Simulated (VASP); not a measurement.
# ZnSe: electron bands, by element

Stilleite (ZnSe) in the cubic space group F4̄3m, a = 5.693 Å. Calculated in VASP with the TB-mBJ functional (8 × 8 × 8 k-points). The size of the dots shows how much of each state lies on each element, as shares of the weight projected on atoms.

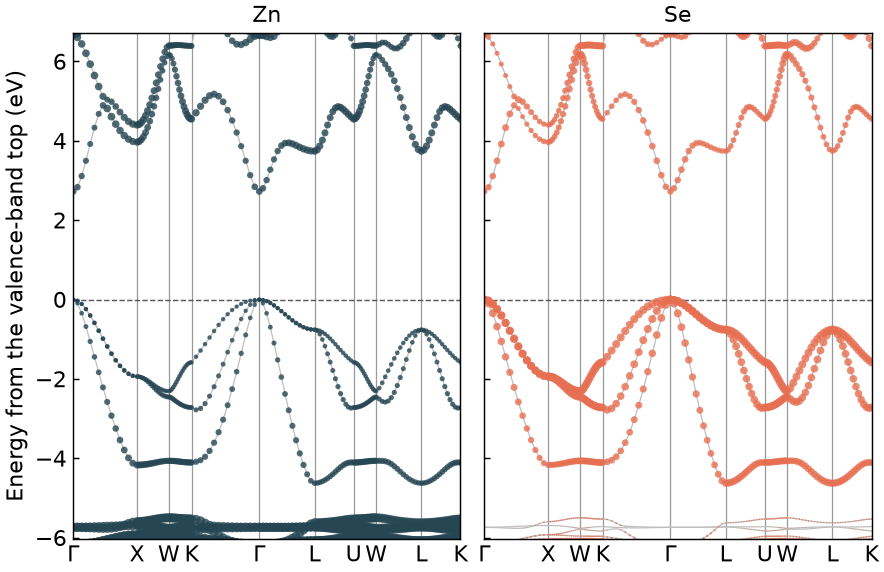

At the valence-band top, at Γ, 79 % of the weight lies on Se and 21 % on Zn. At the conduction-band bottom, at Γ, 53 % of the weight lies on Zn and 47 % on Se. Both band edges lie at Γ on this path. The gap is 2.72 eV and direct on this path, to within 0.01 eV. Spin–orbit coupling isn't included.

Measured cost: 85 s on 2 MPI ranks of AMD EPYC 7R43 (Zen 3), shared host (VASP, SCF and bands, TB-mBJ, ZnSe, 2 atoms, k-mesh 8×8×8, cutoff 400 eV).
